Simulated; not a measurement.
**BaTiO3: a frozen normal mode**

This session takes BaTiO3 and sets out to freeze in mode 4 at growing amplitude.

Method: DFT PBE+U, scalar-relativistic, plane waves, PAW.

2 further runs of the same task are left out: 2 set aside as unsound or not needed. Runs told in other sessions of the task aren't counted.

### Step 1. Starting point

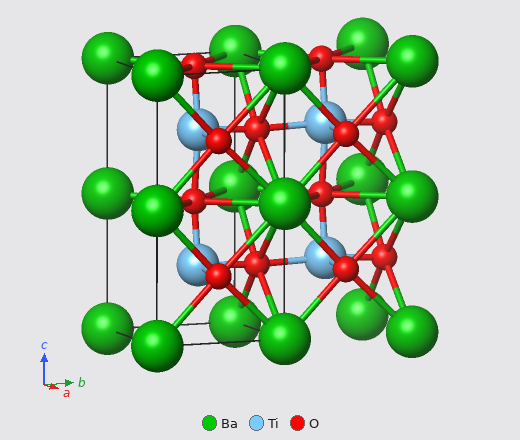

The starting structure, seen slightly off an axis (barium green, titanium blue, oxygen red). 1×2×1 cells are drawn. Atoms on the faces are drawn again on the opposite ones.

Coordinates:

```
Ba Ti O
1.0
     2.86037    1.65144    2.34605
    -2.86037    1.65144    2.34605
     0.00000   -6.60575    4.69211
Ba Ti O
2 2 6
Cartesian
  0.0000 0.0000 0.0189
  0.0000 -3.3029 2.3649
  0.0000 0.0000 3.6092
  0.0000 -3.3029 5.9552
  0.0000 -1.6258 4.6058
  0.0000 -4.9287 6.9519
  -1.4080 0.8129 4.6058
  -1.4080 -2.4899 6.9519
  1.4080 0.8129 4.6058
  1.4080 -2.4899 6.9519
```

It is built from the cell relaxed beforehand with the same method (13.30 Å³/atom).

### Step 2. Zero of energy

The cell is repeated 2 times, 10 atoms in all. The reference gives a free energy of -20312.2633 eV, pressure 0.01 GPa, largest force 0.001 eV/Å and gap on the mesh 2.65 eV. It was computed beforehand with the settings of the runs below.

### Step 3. Next: a frozen normal mode

Mode 4 of the phonon run on this cell, counted from the lowest, is frozen in: each atom moves by x times its row below, so x is the largest displacement.

```
atom      ux      uy      uz
 Ba1   0.000  -0.530  -0.848
 Ba2   0.000   0.530   0.848
 Ti3   0.000   0.035   0.042
 Ti4   0.000  -0.035  -0.042
  O5   0.000   0.020   0.058
  O6   0.000  -0.020  -0.058
  O7  -0.020  -0.017  -0.097
  O8   0.020   0.017   0.097
  O9   0.020  -0.017  -0.097
 O10  -0.020   0.017   0.097
```

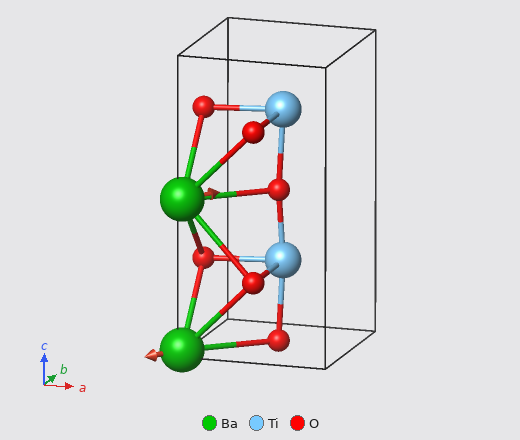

The mode's pattern as arrows, enlarged. Each atom of the cell is drawn once.

### Step 4. x = -0.120 Å

Input file input.yaml:

```yaml
crystal:
  lattice:
    - [2.8603720851, 1.6514365933, 2.3460535783]
    - [-2.8603720851, 1.6514365933, 2.3460535783]
    - [0.0, -6.6057463733, 4.6921071566]
  atoms:
    - { symbol: Ba, position: [0.0235575945, 0.0235575945, 0.0021427903] }
    - { symbol: Ba, position: [-0.0181975583, -0.0181975583, 0.5005372277] }
    - { symbol: Ti, position: [0.5116582135, 0.5116582135, 0.2564730385] }
    - { symbol: Ti, position: [0.5139402883, 0.5139402883, 0.7563262125] }
    - { symbol: O, position: [0.4890861727, 0.4890861727, 0.4910311405] }
    - { symbol: O, position: [0.4915592371, 0.4915592371, 0.9915441807] }
    - { symbol: O, position: [0.4926024371, 0.9840018218, 0.2457786165] }
    - { symbol: O, position: [0.4880429727, 0.9811488206, 0.7445440885] }
    - { symbol: O, position: [0.9840018218, 0.4926024371, 0.2457786165] }
    - { symbol: O, position: [0.9811488206, 0.4880429727, 0.7445440885] }
basis:
  ecutwfc: 420
kpoints:
  mp_grid: { grid: [6, 6, 4] }
hamiltonian:
  xc: pbe
  hubbard: { sites: [{ species: Ti, l: d, u_eff: 4.0 }] }
scf:
  occupations: { method: gaussian, width: 0.05 }
output:
  forces: true
  stress: true
  eigenvalues: true
```

Launch:

```bash
dft run input.yaml --threads 2 --pin off --max-ram 5120MiB --backend cpu --events-out ev --progress --plain --runs-dir out
```

What it wrote (excerpt; [...] marks lines left out):

```text
Warning: RAYON_NUM_THREADS=2 ignored (pool sized by the plan → 2); use --threads N
Ba: projections on atomic orbitals take those of the free atom [Kr 4d10] 5s2 5p6 6s2, of charge +0.00 (hamiltonian.pseudopotentials.projection_atoms); the dataset's partial waves leave at most 9.7e-6 of an orbital's norm unspanned inside its sphere
Ti: projections on atomic orbitals take those of the free atom [Ne] 3s2 3p6 3d2 4s2, of charge +0.00 (hamiltonian.pseudopotentials.projection_atoms); the dataset's partial waves leave at most 4.1e-7 of an orbital's norm unspanned inside its sphere
O: projections on atomic orbitals take those of the free atom [He] 2s2 2p4, of charge +0.00 (hamiltonian.pseudopotentials.projection_atoms); the dataset's partial waves leave at most 1.9e-8 of an orbital's norm unspanned inside its sphere
[...]
Pseudopotentials: kind: paw
Pseudopotential: Ba, paw, valence charge 10, recommended cutoff 420 eV (normal), Ba.paw
Pseudopotential: Ti, paw, valence charge 12, recommended cutoff 420 eV (normal), Ti.paw
Pseudopotential: O, paw, valence charge 6, recommended cutoff 420 eV (normal), O.paw
Functional definition: PBE
[...]
Crystal: 10 atoms, lattice volume = 132.985 Å³
Basis set: ecut = 420 eV, 2587 PW (Γ), exchange–correlation on 60×60×120 points (8 copies of the dense FFT grid, shifted against one another)
Bands: 50, of which v1, the nominal top of the filled ones, is band 40 counted from 1 (39 counted from 0)
Symmetry: 2 space group operations
Space group: Cm (ITA 8), of the structure as read, at distance tolerance 5.1e-5 Å
k-points: 47 of 144 (time reversal used)
[...]
SCF iter   1: F=—  HF=-20313.604334 eV  |F-HF|=—  |Δ(HF+E_count)|=         —  Δρ=5.89e-2  dr2=6.66e0  ethr=3.10e-3  ⟨swp⟩=9.2  Hψ=11230  notcnv=0
[...]
SCF iter  11: F=-20312.191275 eV  HF=-20312.191275 eV  |F-HF|=6.35e-9  |Δ(HF+E_count)|=   7.72e-8  Δρ=4.51e-6  dr2=2.62e-8  ethr=1.25e-10  ⟨swp⟩=13.9  Hψ=11471  notcnv=0
[...]
SCF converged after 11 iterations
Free energy (F): -20312.191275 eV
[...]
E sigma→0 (E₀):  -20312.191275 eV
Fermi energy:    11.255584 eV
[...]
--- Forces (eV/Å), atoms counted from 1 ---
  atom   1  Ba    -0.00000000    -0.32904203    -0.52531827
  atom   2  Ba     0.00000000     0.31392309     0.50271921
  atom   3  Ti     0.00000000     0.00184085     0.00190602
  atom   4  Ti     0.00000000    -0.01206022    -0.01507109
  atom   5  O      0.00000000     0.00847906     0.01212774
  atom   6  O      0.00000000     0.01691238     0.02074886
  atom   7  O     -0.00008258    -0.00092390    -0.00621912
  atom   8  O      0.00314198     0.00090766     0.00763152
[...]
--- Stress (GPa, compression-positive) ---
       -0.004343      -0.000000      -0.000000
       -0.000000       0.457130       0.135903
       -0.000000       0.135903       0.603816
  P = ⅓ Tr σ = 0.3522 GPa (3.522 kbar)
--- Band table (eV; the first three rows and the last of 47) ---
[...]
Occupation matrices written to <dir>
```

Run time: 29 s. Hardware: 2 threads of Arm Neoverse V1, shared host; peak memory 0.69 GiB.

### Step 5. x = 0.090 Å

Input file input.yaml:

```yaml
crystal:
  lattice:
    - [2.8603720851, 1.6514365933, 2.3460535783]
    - [-2.8603720851, 1.6514365933, 2.3460535783]
    - [0.0, -6.6057463733, 4.6921071566]
  atoms:
    - { symbol: Ba, position: [-0.0129781642, -0.0129781642, 0.000737923] }
    - { symbol: Ba, position: [0.0183382004, 0.0183382004, 0.501942095] }
    - { symbol: Ti, position: [0.5136550289, 0.5136550289, 0.2563445657] }
    - { symbol: Ti, position: [0.5119434729, 0.5119434729, 0.7564546853] }
    - { symbol: O, position: [0.491250104, 0.491250104, 0.4914800507] }
    - { symbol: O, position: [0.4893953058, 0.4893953058, 0.9910952705] }
    - { symbol: O, position: [0.4886129057, 0.9815054458, 0.2446984045] }
    - { symbol: O, position: [0.4920325041, 0.9836451966, 0.7456243005] }
    - { symbol: O, position: [0.9815054458, 0.4886129057, 0.2446984045] }
    - { symbol: O, position: [0.9836451966, 0.4920325041, 0.7456243005] }
basis:
  ecutwfc: 420
kpoints:
  mp_grid: { grid: [6, 6, 4] }
hamiltonian:
  xc: pbe
  hubbard: { sites: [{ species: Ti, l: d, u_eff: 4.0 }] }
scf:
  occupations: { method: gaussian, width: 0.05 }
output:
  forces: true
  stress: true
  eigenvalues: true
```

Launch:

```bash
dft run input.yaml --threads 2 --pin off --max-ram 5120MiB --backend cpu --events-out ev --progress --plain --runs-dir out
```

What it wrote (excerpt; [...] marks lines left out):

```text
[...]
SCF converged after 10 iterations
Free energy (F): -20312.223017 eV
[...]
E sigma→0 (E₀):  -20312.223017 eV
Fermi energy:    11.257706 eV
[...]
--- Forces (eV/Å), atoms counted from 1 ---
  atom   1  Ba     0.00000000     0.23409183     0.37467009
  atom   2  Ba    -0.00000000    -0.24258924    -0.38740162
  atom   3  Ti     0.00000000    -0.00846731    -0.01045978
  atom   4  Ti     0.00000000     0.00209880     0.00220088
  atom   5  O      0.00000000     0.00858470     0.00996869
  atom   6  O      0.00000000     0.00593353     0.00906116
  atom   7  O      0.00195924     0.00083032     0.00554201
  atom   8  O     -0.00043247    -0.00066051    -0.00459992
[...]
--- Stress (GPa, compression-positive) ---
        0.000376      -0.000000      -0.000000
       -0.000000       0.259728       0.076496
       -0.000000       0.076496       0.341487
  P = ⅓ Tr σ = 0.2005 GPa (2.005 kbar)
--- Band table (eV; the first three rows and the last of 47) ---
[...]
Occupation matrices written to <dir>
```

Wall time 29 s (2 threads of Arm Neoverse V1, shared host); peak memory 0.69 GiB.

### Step 6. At x = -0.060 Å

Input file input.yaml:

```yaml
crystal:
  lattice:
    - [2.8603720851, 1.6514365933, 2.3460535783]
    - [-2.8603720851, 1.6514365933, 2.3460535783]
    - [0.0, -6.6057463733, 4.6921071566]
  atoms:
    - { symbol: Ba, position: [0.0131188063, 0.0131188063, 0.0017413996] }
    - { symbol: Ba, position: [-0.0077587701, -0.0077587701, 0.5009386184] }
    - { symbol: Ti, position: [0.5122287322, 0.5122287322, 0.256436332] }
    - { symbol: Ti, position: [0.5133697696, 0.5133697696, 0.756362919] }
    - { symbol: O, position: [0.4897044388, 0.4897044388, 0.4911594005] }
    - { symbol: O, position: [0.490940971, 0.490940971, 0.9914159207] }
    - { symbol: O, position: [0.491462571, 0.9832885715, 0.2454699845] }
    - { symbol: O, position: [0.4891828388, 0.9818620709, 0.7448527205] }
    - { symbol: O, position: [0.9832885715, 0.491462571, 0.2454699845] }
    - { symbol: O, position: [0.9818620709, 0.4891828388, 0.7448527205] }
basis:
  ecutwfc: 420
kpoints:
  mp_grid: { grid: [6, 6, 4] }
hamiltonian:
  xc: pbe
  hubbard: { sites: [{ species: Ti, l: d, u_eff: 4.0 }] }
scf:
  occupations: { method: gaussian, width: 0.05 }
output:
  forces: true
  stress: true
  eigenvalues: true
```

Launch:

```bash
dft run input.yaml --threads 2 --pin off --max-ram 5120MiB --backend cpu --events-out ev --progress --plain --runs-dir out
```

What it wrote (excerpt; [...] marks lines left out):

```text
Warning: RAYON_NUM_THREADS=2 ignored (pool sized by the plan → 2); use --threads N
Ba: projections on atomic orbitals take those of the free atom [Kr 4d10] 5s2 5p6 6s2, of charge +0.00 (hamiltonian.pseudopotentials.projection_atoms); the dataset's partial waves leave at most 9.7e-6 of an orbital's norm unspanned inside its sphere
Ti: projections on atomic orbitals take those of the free atom [Ne] 3s2 3p6 3d2 4s2, of charge +0.00 (hamiltonian.pseudopotentials.projection_atoms); the dataset's partial waves leave at most 4.1e-7 of an orbital's norm unspanned inside its sphere
O: projections on atomic orbitals take those of the free atom [He] 2s2 2p4, of charge +0.00 (hamiltonian.pseudopotentials.projection_atoms); the dataset's partial waves leave at most 1.9e-8 of an orbital's norm unspanned inside its sphere
[...]
[... 1 set-up line as earlier in the session ...]
[...]
SCF converged after 10 iterations
Free energy (F): -20312.245473 eV
[...]
E sigma→0 (E₀):  -20312.245473 eV
Fermi energy:    11.255533 eV
[...]
--- Forces (eV/Å), atoms counted from 1 ---
  atom   1  Ba    -0.00000000    -0.15948416    -0.25473014
  atom   2  Ba     0.00000000     0.15568499     0.24908308
  atom   3  Ti     0.00000000     0.00173157     0.00180162
  atom   4  Ti     0.00000000    -0.00532230    -0.00661686
  atom   5  O      0.00000000     0.00337557     0.00561767
  atom   6  O      0.00000000     0.00340991     0.00358924
  atom   7  O     -0.00060827    -0.00036424    -0.00302453
  atom   8  O      0.00098075     0.00066418     0.00361573
[...]
--- Stress (GPa, compression-positive) ---
        0.003951      -0.000000      -0.000000
       -0.000000       0.119363       0.033847
       -0.000000       0.033847       0.154615
  P = ⅓ Tr σ = 0.0926 GPa (0.926 kbar)
--- Band table (eV; the first three rows and the last of 47) ---
[...]
Occupation matrices written to <dir>
```

Wall time 30 s (2 threads of Arm Neoverse V1, shared host); peak memory 0.69 GiB.

### Step 7. Variant: xc_grid 1, mp_grid.grid [3, 3, 2]

Changes to input.yaml since step 6:

```diff
@@ -18,4 +18,5 @@
   ecutwfc: 420
+  xc_grid: 1
 kpoints:
-  mp_grid: { grid: [6, 6, 4] }
+  mp_grid: { grid: [3, 3, 2] }
 hamiltonian:
@@ -27,3 +28,3 @@
   forces: true
+  eigenvalues: true
   stress: true
-  eigenvalues: true
```

Launch:

```bash
dft run input.yaml --threads 2 --pin off --max-ram 5120MiB --backend cpu --events-out ev --progress --plain --runs-dir out
```

What it wrote (excerpt; [...] marks lines left out):

```text
Warning: RAYON_NUM_THREADS=2 ignored (pool sized by the plan → 2); use --threads N
Ba: projections on atomic orbitals take those of the free atom [Kr 4d10] 5s2 5p6 6s2, of charge +0.00 (hamiltonian.pseudopotentials.projection_atoms); the dataset's partial waves leave at most 9.7e-6 of an orbital's norm unspanned inside its sphere
Ti: projections on atomic orbitals take those of the free atom [Ne] 3s2 3p6 3d2 4s2, of charge +0.00 (hamiltonian.pseudopotentials.projection_atoms); the dataset's partial waves leave at most 4.1e-7 of an orbital's norm unspanned inside its sphere
O: projections on atomic orbitals take those of the free atom [He] 2s2 2p4, of charge +0.00 (hamiltonian.pseudopotentials.projection_atoms); the dataset's partial waves leave at most 1.9e-8 of an orbital's norm unspanned inside its sphere
[...]
[... 1 set-up line as earlier in the session ...]
[...]
SCF converged after 10 iterations
Free energy (F): -20312.185603 eV
[...]
E sigma→0 (E₀):  -20312.185603 eV
Fermi energy:    11.146323 eV
[...]
--- Forces (eV/Å), atoms counted from 1 ---
  atom   1  Ba    -0.00000000    -0.16275895    -0.24607371
  atom   2  Ba     0.00000000     0.15296503     0.25608226
  atom   3  Ti     0.00000000    -0.03354448     0.23026637
  atom   4  Ti     0.00000000    -0.03833041     0.22003409
  atom   5  O      0.00000000     0.03926333    -0.04040078
  atom   6  O      0.00000000     0.03829820    -0.04179492
  atom   7  O     -0.00730910     0.00103485    -0.09877286
  atom   8  O     -0.00737169     0.00101795    -0.09072884
[...]
--- Stress (GPa, compression-positive) ---
        0.115063      -0.000000      -0.000000
       -0.000000       0.124067       0.088110
       -0.000000       0.088110       0.211202
  P = ⅓ Tr σ = 0.1501 GPa (1.501 kbar)
--- Band table (eV; the first three rows and the last of 8) ---
[...]
Occupation matrices written to <dir>
```

Run time: 6.2 s. Hardware: 2 threads of Arm Neoverse V1, shared host; peak memory 0.41 GiB.

```
    run     ending  energy change  pressure (GPa)  gap (eV)  force (eV/Å)  cycles   time
 step 6  converged              0             0.1      2.64          0.30      10   30 s
variant  converged  +6.0 meV/atom             0.2      2.82          0.30      10  6.2 s
```

Changing the numerical grids and k-point mesh moves the energy by +6.0 meV/atom, and the gap on the mesh goes from 2.64 to 2.82 eV. The mesh and an integration grid changed together, so this run can't say which moved the energy. A gap read on a mesh depends on which points the mesh holds, and a coarse mesh shifts the density too. Cost: 6.2 s against 30 s. The variant is not converged in its settings.

### Step 8. At x = 0.030 Å

Input file input.yaml:

```yaml
crystal:
  lattice:
    - [2.8603720851, 1.6514365933, 2.3460535783]
    - [-2.8603720851, 1.6514365933, 2.3460535783]
    - [0.0, -6.6057463733, 4.6921071566]
  atoms:
    - { symbol: Ba, position: [-0.002539376, -0.002539376, 0.0011393137] }
    - { symbol: Ba, position: [0.0078994122, 0.0078994122, 0.5015407043] }
    - { symbol: Ti, position: [0.5130845102, 0.5130845102, 0.2563812722] }
    - { symbol: Ti, position: [0.5125139916, 0.5125139916, 0.7564179788] }
    - { symbol: O, position: [0.4906318379, 0.4906318379, 0.4913517906] }
    - { symbol: O, position: [0.4900135719, 0.4900135719, 0.9912235306] }
    - { symbol: O, position: [0.4897527718, 0.9822186961, 0.2450070365] }
    - { symbol: O, position: [0.490892638, 0.9829319463, 0.7453156685] }
    - { symbol: O, position: [0.9822186961, 0.4897527718, 0.2450070365] }
    - { symbol: O, position: [0.9829319463, 0.490892638, 0.7453156685] }
basis:
  ecutwfc: 420
kpoints:
  mp_grid: { grid: [6, 6, 4] }
hamiltonian:
  xc: pbe
  hubbard: { sites: [{ species: Ti, l: d, u_eff: 4.0 }] }
scf:
  occupations: { method: gaussian, width: 0.05 }
output:
  forces: true
  stress: true
  eigenvalues: true
```

Launch:

```bash
dft run input.yaml --threads 2 --pin off --max-ram 5120MiB --backend cpu --events-out ev --progress --plain --runs-dir out
```

What it wrote (excerpt; [...] marks lines left out):

```text
Warning: RAYON_NUM_THREADS=2 ignored (pool sized by the plan → 2); use --threads N
Ba: projections on atomic orbitals take those of the free atom [Kr 4d10] 5s2 5p6 6s2, of charge +0.00 (hamiltonian.pseudopotentials.projection_atoms); the dataset's partial waves leave at most 9.7e-6 of an orbital's norm unspanned inside its sphere
Ti: projections on atomic orbitals take those of the free atom [Ne] 3s2 3p6 3d2 4s2, of charge +0.00 (hamiltonian.pseudopotentials.projection_atoms); the dataset's partial waves leave at most 4.1e-7 of an orbital's norm unspanned inside its sphere
O: projections on atomic orbitals take those of the free atom [He] 2s2 2p4, of charge +0.00 (hamiltonian.pseudopotentials.projection_atoms); the dataset's partial waves leave at most 1.9e-8 of an orbital's norm unspanned inside its sphere
[...]
[... 1 set-up line as earlier in the session ...]
[...]
SCF converged after 11 iterations
Free energy (F): -20312.258860 eV
[...]
E sigma→0 (E₀):  -20312.258860 eV
Fermi energy:    11.253613 eV
[...]
--- Forces (eV/Å), atoms counted from 1 ---
  atom   1  Ba     0.00000000     0.07791215     0.12462082
  atom   2  Ba    -0.00000000    -0.07889520    -0.12601943
  atom   3  Ti     0.00000000    -0.00274383    -0.00345851
  atom   4  Ti     0.00000000     0.00082967     0.00078118
  atom   5  O      0.00000000     0.00081491     0.00077633
  atom   6  O      0.00000000     0.00134820     0.00255370
  atom   7  O      0.00022249     0.00045606     0.00182602
  atom   8  O     -0.00054648    -0.00009069    -0.00147612
[...]
--- Stress (GPa, compression-positive) ---
        0.006260      -0.000000      -0.000000
       -0.000000       0.035464       0.008186
       -0.000000       0.008186       0.042772
  P = ⅓ Tr σ = 0.0282 GPa (0.282 kbar)
--- Band table (eV; the first three rows and the last of 47) ---
[...]
Occupation matrices written to <dir>
```

Run time: 30 s. Hardware: 2 threads of Arm Neoverse V1, shared host; peak memory 0.69 GiB.

### Step 9. x = 0.105 Å

Input file input.yaml:

```yaml
crystal:
  lattice:
    - [2.8603720851, 1.6514365933, 2.3460535783]
    - [-2.8603720851, 1.6514365933, 2.3460535783]
    - [0.0, -6.6057463733, 4.6921071566]
  atoms:
    - { symbol: Ba, position: [-0.0155878613, -0.0155878613, 0.0006375754] }
    - { symbol: Ba, position: [0.0209478975, 0.0209478975, 0.5020424426] }
    - { symbol: Ti, position: [0.5137976586, 0.5137976586, 0.2563353891] }
    - { symbol: Ti, position: [0.5118008432, 0.5118008432, 0.7564638619] }
    - { symbol: O, position: [0.4914046706, 0.4914046706, 0.4915121157] }
    - { symbol: O, position: [0.4892407392, 0.4892407392, 0.9910632055] }
    - { symbol: O, position: [0.4883279392, 0.9813271332, 0.2446212465] }
    - { symbol: O, position: [0.4923174706, 0.9838235092, 0.7457014585] }
    - { symbol: O, position: [0.9813271332, 0.4883279392, 0.2446212465] }
    - { symbol: O, position: [0.9838235092, 0.4923174706, 0.7457014585] }
basis:
  ecutwfc: 420
kpoints:
  mp_grid: { grid: [6, 6, 4] }
hamiltonian:
  xc: pbe
  hubbard: { sites: [{ species: Ti, l: d, u_eff: 4.0 }] }
scf:
  occupations: { method: gaussian, width: 0.05 }
output:
  forces: true
  stress: true
  eigenvalues: true
```

Launch:

```bash
dft run input.yaml --threads 2 --pin off --max-ram 5120MiB --backend cpu --events-out ev --progress --plain --runs-dir out
```

What it wrote (excerpt; [...] marks lines left out):

```text
Warning: RAYON_NUM_THREADS=2 ignored (pool sized by the plan → 2); use --threads N
Ba: projections on atomic orbitals take those of the free atom [Kr 4d10] 5s2 5p6 6s2, of charge +0.00 (hamiltonian.pseudopotentials.projection_atoms); the dataset's partial waves leave at most 9.7e-6 of an orbital's norm unspanned inside its sphere
Ti: projections on atomic orbitals take those of the free atom [Ne] 3s2 3p6 3d2 4s2, of charge +0.00 (hamiltonian.pseudopotentials.projection_atoms); the dataset's partial waves leave at most 4.1e-7 of an orbital's norm unspanned inside its sphere
O: projections on atomic orbitals take those of the free atom [He] 2s2 2p4, of charge +0.00 (hamiltonian.pseudopotentials.projection_atoms); the dataset's partial waves leave at most 1.9e-8 of an orbital's norm unspanned inside its sphere
[...]
[... 1 set-up line as earlier in the session ...]
[...]
SCF converged after 11 iterations
Free energy (F): -20312.208323 eV
[...]
E sigma→0 (E₀):  -20312.208323 eV
Fermi energy:    11.257715 eV
[...]
--- Forces (eV/Å), atoms counted from 1 ---
  atom   1  Ba     0.00000000     0.27380206     0.43831809
  atom   2  Ba    -0.00000000    -0.28537131    -0.45563053
  atom   3  Ti     0.00000000    -0.01022061    -0.01270609
  atom   4  Ti     0.00000000     0.00205241     0.00214742
  atom   5  O      0.00000000     0.01229415     0.01477429
  atom   6  O      0.00000000     0.00725239     0.01067156
  atom   7  O      0.00250095     0.00089794     0.00658084
  atom   8  O     -0.00028239    -0.00079394    -0.00539848
[...]
--- Stress (GPa, compression-positive) ---
       -0.001787      -0.000000      -0.000000
       -0.000000       0.351342       0.104111
       -0.000000       0.104111       0.463220
  P = ⅓ Tr σ = 0.2709 GPa (2.709 kbar)
--- Band table (eV; the first three rows and the last of 47) ---
[...]
Occupation matrices written to <dir>
```

Run time: 30 s. Hardware: 2 threads of Arm Neoverse V1, shared host; peak memory 0.69 GiB.

[end of part 1 of 2]
